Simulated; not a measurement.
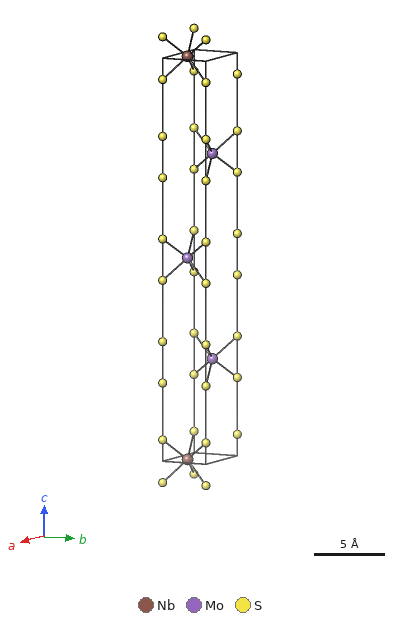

Fig. 1: The structure as given in the input (ball-and-stick view of the cell of the calculation, seen at an oblique angle; bonded neighbours outside the cell are drawn too). An atom can appear more than once, as a periodic image. Near neighbours in the periodic cell (some may lie outside the picture): Nb has 6 S at 2.46 Å; Mo has 6 S at 2.42 Å; S has 3 Nb at 2.46 Å; S has 3 Mo at 2.42 Å.

# What a change does: band-structure calculation on NbMo₃S₈

System: NbMo₃S₈ (P-6m2, 12 atoms in the cell).
Method of the first run: DFT PBE, scalar-relativistic, plane waves, PAW, no spin polarisation.

The structure was made by a generator, so it may or may not be a known phase. Text and figures count atoms from 1; the logs count them from 0 in places.

## Input, the first run
```yaml
crystal:
  lattice:
    - [3.2259091624, 0.0, 0.0]
    - [-1.6129545812, 2.7937192849, 0.0]
    - [0.0, 0.0, 30.2185402927]
  atoms:
    - { symbol: Nb, position: [0.6666666667, 0.3333333333, 0.0] }
    - { symbol: Mo, position: [0.6666666667, 0.3333333333, 0.5] }
    - { symbol: Mo, position: [0.3333333333, 0.6666666667, 0.2453423346] }
    - { symbol: Mo, position: [0.3333333333, 0.6666666667, 0.7546576654] }
    - { symbol: S, position: [0.0, 0.0, 0.0530568318] }
    - { symbol: S, position: [0.0, 0.0, 0.5512666976] }
    - { symbol: S, position: [0.0, 0.0, 0.9469431682] }
    - { symbol: S, position: [0.0, 0.0, 0.4487333024] }
    - { symbol: S, position: [0.0, 0.0, 0.2966087167] }
    - { symbol: S, position: [0.0, 0.0, 0.8059130448] }
    - { symbol: S, position: [0.0, 0.0, 0.1940869552] }
    - { symbol: S, position: [0.0, 0.0, 0.7033912833] }
basis:
  ecutwfc: 420
kpoints:
  mp_grid: { grid: [12, 12, 2] }
  band_path:
    path:
      - [[0.0, 0.0, 0.0], [0.5, 0.0, 0.0], [0.33333333, 0.33333333, 0.0], [0.0, 0.0, 0.0], [0.0, 0.0, 0.5], [0.5, 0.0, 0.5], [0.33333333, 0.33333333, 0.5], [0.0, 0.0, 0.5]]
      - [[0.5, 0.0, 0.5], [0.5, 0.0, 0.0]]
      - [[0.33333333, 0.33333333, 0.5], [0.33333333, 0.33333333, 0.0]]
    npoints: 10
hamiltonian:
  xc: pbe
scf:
  occupations: { method: gaussian, width: 0.1 }
  n_extra_bands: 30
output:
  forces: true
  stress: true
  eigenvalues: true
  populations: true
  dos: { projected: true, de: 0.02, nscf_kmesh: { grid: [15, 15, 3] } }
  bader: false
  write_density: true
  write_potential: true
  elf: true
  volumetric_format: npy
```

Launched with:
```bash
dft run input.yaml --threads 4 --pin off --max-ram 8192MiB --backend cpu --events-out ev --progress --plain --runs-dir out
```

Hardware: 4 threads of Intel Xeon @ 2.70GHz, 189 GiB of memory available, shared host.

## Output, shortened to warnings, some set-up lines, iterations and results (the first run)
```
Basis set: ecut = 420 eV, 5429 PW (Γ), exchange–correlation on 48×48×432 points (8 copies of the dense FFT grid, shifted against one another)
Symmetry: 12 space group operations
k-points: 38 of 288 (time reversal used)
Initial density: superposition of atomic densities (neutral atoms: chi_scale 0, normalization atom), corrected by the library's trained network
[...]
SCF iter   1: F=—  HF=-26647.865852 eV  |F-HF|=—  |Δ(HF+E_count)|=         —  Δρ=4.72e-3  dr2=6.23e-2  ethr=1.77e-3  ⟨swp⟩=7.8  Hψ=15531  notcnv=0  defer=277
SCF iter   2: F=—  HF=-26648.162034 eV  |F-HF|=—  |Δ(HF+E_count)|=   2.96e-1  Δρ=1.28e-2  dr2=2.12e1  ethr=6.05e-5  ⟨swp⟩=2.1  Hψ=4816  notcnv=0  defer=669
SCF iter   3: F=—  HF=-26647.887510 eV  |F-HF|=—  |Δ(HF+E_count)|=   2.75e-1  Δρ=1.11e-3  dr2=1.55e-2  ethr=6.05e-5  ⟨swp⟩=2.0  Hψ=4402  notcnv=0  defer=550
SCF iter   4: F=—  HF=-26647.893700 eV  |F-HF|=—  |Δ(HF+E_count)|=   6.19e-3  Δρ=1.96e-3  dr2=7.01e-2  ethr=1.50e-5  ⟨swp⟩=2.0  Hψ=4163  notcnv=0  defer=531  recentre
SCF iter   5: F=—  HF=-26647.887519 eV  |F-HF|=—  |Δ(HF+E_count)|=   6.18e-3  Δρ=1.33e-3  dr2=1.95e-2  ethr=1.50e-5  ⟨swp⟩=2.0  Hψ=3290  notcnv=0  defer=531
[... 9 lines ...]
SCF iter  15: F=—  HF=-26647.883363 eV  |F-HF|=—  |Δ(HF+E_count)|=   9.51e-7  Δρ=9.99e-6  dr2=3.81e-6  ethr=5.01e-9  ⟨swp⟩=1.5  Hψ=2313  notcnv=0  defer=514
SCF iter  16: F=—  HF=-26647.883363 eV  |F-HF|=—  |Δ(HF+E_count)|=   1.35e-7  Δρ=6.04e-6  dr2=1.75e-6  ethr=3.70e-9  ⟨swp⟩=2.0  Hψ=2551  notcnv=0  defer=514
SCF iter  17: F=—  HF=-26647.883362 eV  |F-HF|=—  |Δ(HF+E_count)|=   1.50e-7  Δρ=2.17e-6  dr2=2.68e-7  ethr=1.70e-9  ⟨swp⟩=1.0  Hψ=2213  notcnv=0  defer=514
SCF iter  18: F=-26647.883362 eV  HF=-26647.883362 eV  |F-HF|=9.96e-9  |Δ(HF+E_count)|=   2.15e-8  Δρ=1.05e-6  dr2=1.21e-8  ethr=9.71e-11  ⟨swp⟩=18.5  Hψ=24829  notcnv=0
SCF 1 converged in 18 iterations: F = -26647.883362 eV  dr2 = 1.21e-8
NSCF: frozen V_eff on 93 k-points
NSCF: frozen V_eff on 54 k-points
SCF converged after 18 iterations
Free energy (F): -26647.883362 eV
Harris-Foulkes:  -26647.883362 eV  (|F-HF|=9.96e-9)
Internal energy: -26647.870363 eV  (E = F + TS)
E sigma→0 (E₀):  -26647.876863 eV
Entropy (-TS):   -0.013000 eV (-1.083 meV/atom)
Fermi energy:    7.041143 eV
--- Per-component energies (eV) ---
  E_band       = -939.798954
  E_kinetic    = 2571.774161
  E_local      = -11636.584318  (includes V_loc(G=0)·N_el)
  E_nonlocal   = 772.390756
  E_hartree    = 4764.794025
  E_xc         = -1503.767447
  E_vxc        = -1600.671454  (∫ρ·V_xc dr)
  E_paw        = -17477.751361  (= ΣΔE_a)
  E_vpaw       = -576.299548  (= ΣTr[D̂ρ^β])
  E_aug_tail   = 0.000148  (compensation charges beyond the density's cutoff)
  E_ewald      = -4138.726327
  E_smearing   = -0.013000  (= −TS)
  E_closure    = 0.000000  (closes the sum)
  Σ components = -26647.883362   (vs F -26647.883362, Δ=0.00e0)
--- Forces (eV/Å), atoms counted from 1 ---
  atom   1  Nb     0.00000000    -0.00000000     0.00000000
  atom   2  Mo    -0.00000000    -0.00000000     0.00000000
  atom   3  Mo    -0.00000000     0.00000000    -0.00013720
  atom   4  Mo    -0.00000000     0.00000000     0.00013720
  atom   5  S      0.00000000    -0.00000000     0.00032323
  atom   6  S     -0.00000000    -0.00000000     0.00127513
  atom   7  S      0.00000000    -0.00000000    -0.00032323
  atom   8  S      0.00000000    -0.00000000    -0.00127513
  atom   9  S     -0.00000000     0.00000000     0.00142696
  atom  10  S      0.00000000     0.00000000     0.00116741
  atom  11  S      0.00000000     0.00000000    -0.00116741
  atom  12  S     -0.00000000     0.00000000    -0.00142696
  max |Σ_I F_I| component: 2.41e-16 eV/Å
--- Stress (GPa, compression-positive) ---
        0.011177       0.000000       0.000000
       -0.000000       0.011177       0.000000
        0.000000       0.000000       0.004319
  P = ⅓ Tr σ = 0.0089 GPa (0.089 kbar)
--- Löwdin populations: 12 sites ---
  site symbol       q [e]
     0     Nb     12.6330
     1     Mo     13.6462
     2     Mo     13.6463
     3     Mo     13.6463
     4      S      6.0960
     5      S      6.0757
     6      S      6.0960
     7      S      6.0757
     8      S      6.0775
     9      S      6.0708
    10      S      6.0708
    11      S      6.0775
  spilling = 0.007649 (of n_electrons = 103.000000)
```

The input of the second run differs as follows (lines with − go, lines with + come):
```diff
-  ecutwfc: 420
+  ecutwfc: 500
-  xc: pbe
+  xc: r2scan
```

Predict how the results change.

The total energies belong to different methods, so their difference says nothing on which is more stable or more accurate. The pressure goes from 0.01 to −0.86 GPa. The largest force goes from 0.001 to 0.199 eV/Å. The functional changes from PBE to r2SCAN. The SCF takes 15 iterations against 18. The plane waves at Γ go from 5429 to 6885. On the same kind of shared host the second run took about 1.5 times as long.

## Output, shortened to warnings, some set-up lines, iterations and results (the second run)
```
Basis set: ecut = 500 eV, 6885 PW (Γ), exchange–correlation on 96×96×900 points (64 copies of the dense FFT grid, shifted against one another)
Symmetry: 12 space group operations
k-points: 38 of 288 (time reversal used)
Initial density: superposition of atomic densities (neutral atoms: chi_scale 0, normalization atom), corrected by the library's trained network
[...]
SCF iter   1: F=—  HF=-26724.888734 eV  |F-HF|=—  |Δ(HF+E_count)|=         —  Δρ=9.48e-3  dr2=4.39e-1  dr2_τ=2.01e-1  ethr=1.77e-3  ⟨swp⟩=8.1  Hψ=15581  notcnv=0  defer=311
SCF iter   2: F=—  HF=-26725.639720 eV  |F-HF|=—  |Δ(HF+E_count)|=   7.51e-1  Δρ=2.30e-2  dr2=4.74e0  dr2_τ=2.07e-1  ethr=4.27e-4  ⟨swp⟩=3.0  Hψ=5962  notcnv=0  defer=874  …
SCF iter   3: F=—  HF=-26725.030926 eV  |F-HF|=—  |Δ(HF+E_count)|=   6.09e-1  Δρ=6.35e-3  dr2=2.66e-1  dr2_τ=3.68e-3  ethr=4.27e-4  ⟨swp⟩=3.8  Hψ=5720  notcnv=0  defer=884
SCF iter   4: F=—  HF=-26725.061421 eV  |F-HF|=—  |Δ(HF+E_count)|=   3.05e-2  Δρ=5.27e-3  dr2=1.94e0  dr2_τ=9.58e-3  ethr=2.59e-4  ⟨swp⟩=2.3  Hψ=4293  notcnv=0  defer=879  …
SCF iter   5: F=—  HF=-26725.012553 eV  |F-HF|=—  |Δ(HF+E_count)|=   4.89e-2  Δρ=2.59e-3  dr2=3.20e-2  dr2_τ=3.72e-4  ethr=2.59e-4  ⟨swp⟩=2.2  Hψ=3797  notcnv=0  defer=875
[... 6 lines ...]
SCF iter  12: F=—  HF=-26725.014271 eV  |F-HF|=—  |Δ(HF+E_count)|=   1.68e-6  Δρ=4.13e-5  dr2=5.14e-6  dr2_τ=2.48e-7  ethr=2.78e-8  ⟨swp⟩=2.0  Hψ=3039  notcnv=0  defer=888
SCF iter  13: F=—  HF=-26725.014276 eV  |F-HF|=—  |Δ(HF+E_count)|=   4.93e-6  Δρ=3.48e-5  dr2=1.31e-5  dr2_τ=4.82e-7  ethr=4.99e-9  ⟨swp⟩=2.0  Hψ=3713  notcnv=0  defer=888  …
SCF iter  14: F=—  HF=-26725.014276 eV  |F-HF|=—  |Δ(HF+E_count)|=   7.76e-7  Δρ=1.18e-5  dr2=2.66e-7  dr2_τ=5.97e-9  ethr=4.99e-9  ⟨swp⟩=2.0  Hψ=3227  notcnv=0  defer=888
SCF iter  15: F=-26725.014276 eV  HF=-26725.014276 eV  |F-HF|=1.64e-8  |Δ(HF+E_count)|=   4.10e-7  Δρ=4.22e-6  dr2=9.57e-8  dr2_τ=1.89e-9  ethr=9.71e-11  ⟨swp⟩=20.5  Hψ=27233 …
SCF 1 converged in 15 iterations: F = -26725.014276 eV  dr2 = 9.57e-8
NSCF: frozen V_eff on 93 k-points
NSCF: frozen V_eff on 54 k-points
SCF converged after 15 iterations
Free energy (F): -26725.014276 eV
Harris-Foulkes:  -26725.014276 eV  (|F-HF|=1.64e-8)
Internal energy: -26725.002213 eV  (E = F + TS)
E sigma→0 (E₀):  -26725.008244 eV
Entropy (-TS):   -0.012063 eV (-1.005 meV/atom)
Fermi energy:    6.917208 eV
--- Per-component energies (eV) ---
  E_band       = -1017.840420
  E_kinetic    = 2566.151463
  E_local      = -11616.418692  (includes V_loc(G=0)·N_el)
  E_nonlocal   = 769.356289
  E_hartree    = 4751.085655
  E_xc         = -1439.010185
  E_vxc        = -1761.131163  (∫ρ·V_xc dr)
  E_paw        = -17615.706270  (= ΣΔE_a)
  E_vpaw       = -579.327044  (= ΣTr[D̂ρ^β])
  E_aug_tail   = 0.000030  (compensation charges beyond the density's cutoff)
  E_vtau       = 101.353874  (kinetic-family band-sum trace: ∫τ·v_τ [+ j·A + Jᵃ·Aᵃ] dr)
  E_ewald      = -4138.726327
  E_core_change = -1.734176  (= ΣΔE_core)
  E_smearing   = -0.012063  (= −TS)
  E_closure    = 0.000000  (closes the sum)
  Σ components = -26725.014276   (vs F -26725.014276, Δ=0.00e0)
--- Forces (eV/Å), atoms counted from 1 ---
  atom   1  Nb     0.00000000    -0.00000000     0.00000000
  atom   2  Mo    -0.00000000    -0.00000000     0.00000000
  atom   3  Mo    -0.00000000     0.00000000    -0.00086248
  atom   4  Mo    -0.00000000     0.00000000     0.00086248
  atom   5  S     -0.00000000    -0.00000000    -0.19924693
  atom   6  S      0.00000000    -0.00000000    -0.18329830
  atom   7  S     -0.00000000    -0.00000000     0.19924693
  atom   8  S      0.00000000    -0.00000000     0.18329830
  atom   9  S      0.00000000     0.00000000    -0.18230017
  atom  10  S      0.00000000     0.00000000    -0.17656173
  atom  11  S      0.00000000     0.00000000     0.17656173
  atom  12  S      0.00000000     0.00000000     0.18230017
  max |Σ_I F_I| component: 1.25e-16 eV/Å
--- Stress (GPa, compression-positive) ---
       -0.477446       0.000000       0.000000
        0.000000      -0.477446       0.000000
        0.000000       0.000000      -1.631972
  P = ⅓ Tr σ = -0.8623 GPa (-8.623 kbar)
--- Löwdin populations: 12 sites ---
  site symbol       q [e]
     0     Nb     12.5741
     1     Mo     13.6056
     2     Mo     13.6058
     3     Mo     13.6058
     4      S      6.1224
     5      S      6.0949
     6      S      6.1224
     7      S      6.0949
     8      S      6.0964
     9      S      6.0909
    10      S      6.0909
    11      S      6.0964
  spilling = 0.007762 (of n_electrons = 103.000000)
```

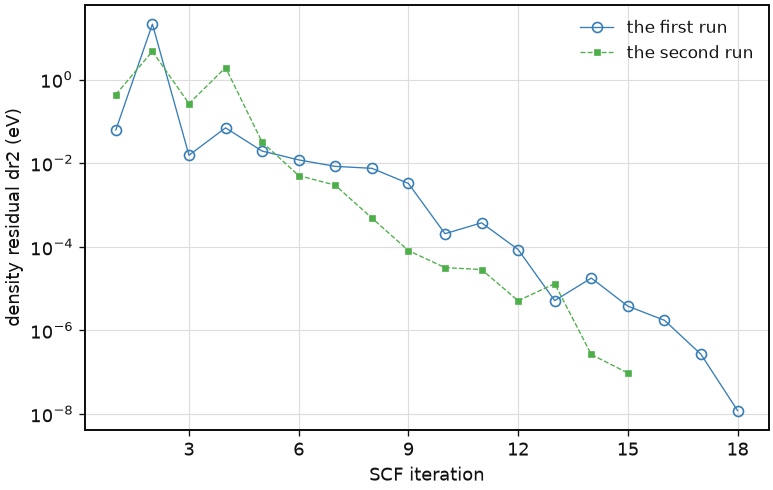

Fig. 2: Convergence of the two runs: density residual dr2 against the SCF iteration. The first run takes 18 iterations in all, and the second run takes 15.

## The two runs side by side

```csv
quantity,the first run,the second run
outcome,converged,converged
free energy per atom (eV),−2220.6569,−2227.0845
"energy per atom, smearing taken to zero (eV)",−2220.6564,−2227.0840
gap on the mesh (eV),0.00,0.00
pressure (GPa),0.01,−0.86
largest force (eV/Å),0.001,0.199
SCF iterations,18,15
irreducible k-points,38,38
plane waves at Γ,5429,6885
wall time (shared host),1.8 min,2.8 min
```

For both runs: The cell holds an odd number of electrons but the run has no spin polarisation, so a band is left half filled.
